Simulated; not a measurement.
# Vibrational modes of K₂S

K₂S, cubic, space group Fm3̄m (No. 225). The arrows show how the atoms move in two of the vibrations at the zone centre; half a period later all arrows turn round. Modes computed with LDA by linear response (a plane-wave cutoff of 871 eV and 6 × 6 × 6 k-points).

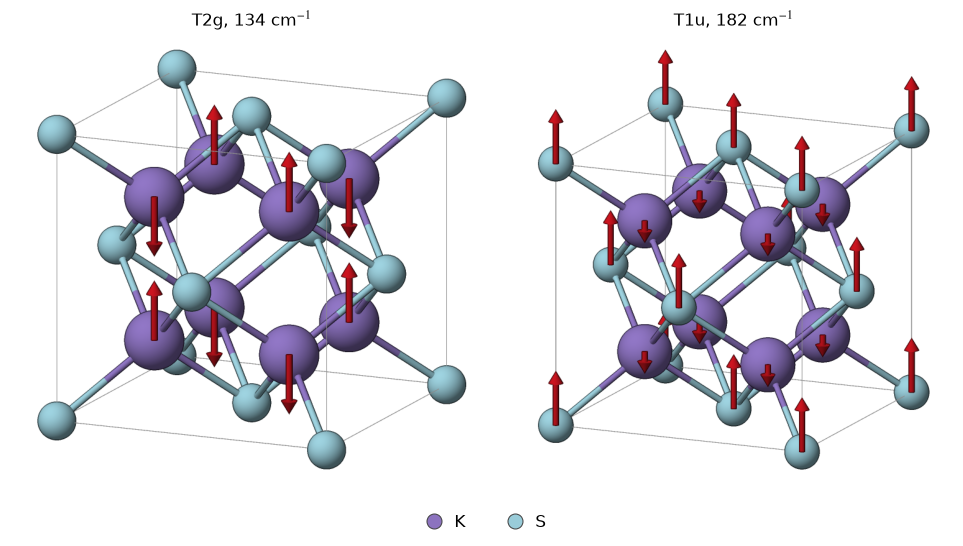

- The T2g mode at 134 cm⁻¹ is threefold, so the motion can also point elsewhere; in it only K atoms move. It is seen in Raman scattering.
- The T1u mode at 182 cm⁻¹ is threefold, so the motion can also point elsewhere; in it S has 71 % of the kinetic energy. It absorbs infrared light.
- The electric field that a polar vibration sets up near the zone centre splits off a longitudinal mode at a higher frequency, which isn't drawn here.

Measured cost: 1.9 min on 4 threads of Arm Neoverse V1, shared host (DFPT phonons and Raman tensors, LDA, K2S, 3 atoms, k-mesh 6×6×6, cutoff 870.8 eV).
